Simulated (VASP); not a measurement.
# Electronic density of states of BN

BN in the hexagonal space group P6₃mc, with a = 2.544 Å and c = 4.209 Å. Calculated in VASP with the r²SCAN+rVV10 functional (15 × 15 × 8 k-points). The cell was relaxed with r²SCAN+rVV10. Zero is the top of the valence band.

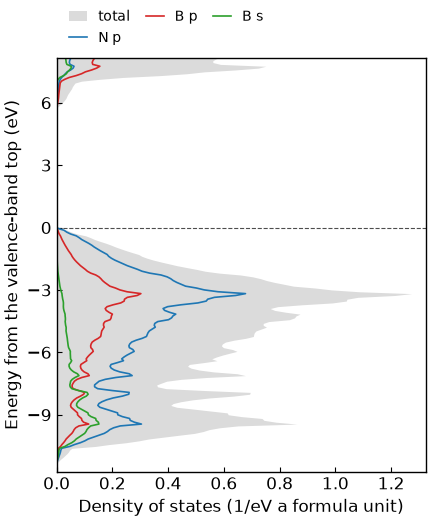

A gap of 5.66 eV parts the filled from the empty states on this mesh. The filled states reach without a break from zero down to about −11.2 eV and hold 6 electrons a formula unit; taken together they are mainly N p (about 45 %). The run's other 2 electrons a formula unit lie deeper. Gaps from r²SCAN tend to fall short of measured ones. The curves by orbital and the shares of the total count only what lies inside spheres round the atoms; the rest lies between them. BN usually takes another structure.

Measured cost: 37 s on 4 MPI ranks of Intel Xeon 6975P-C (Granite Rapids), shared host (VASP, SCF and DOS, r2SCAN+rVV10, BN, 4 atoms, k-mesh 15×15×8, cutoff 520 eV).
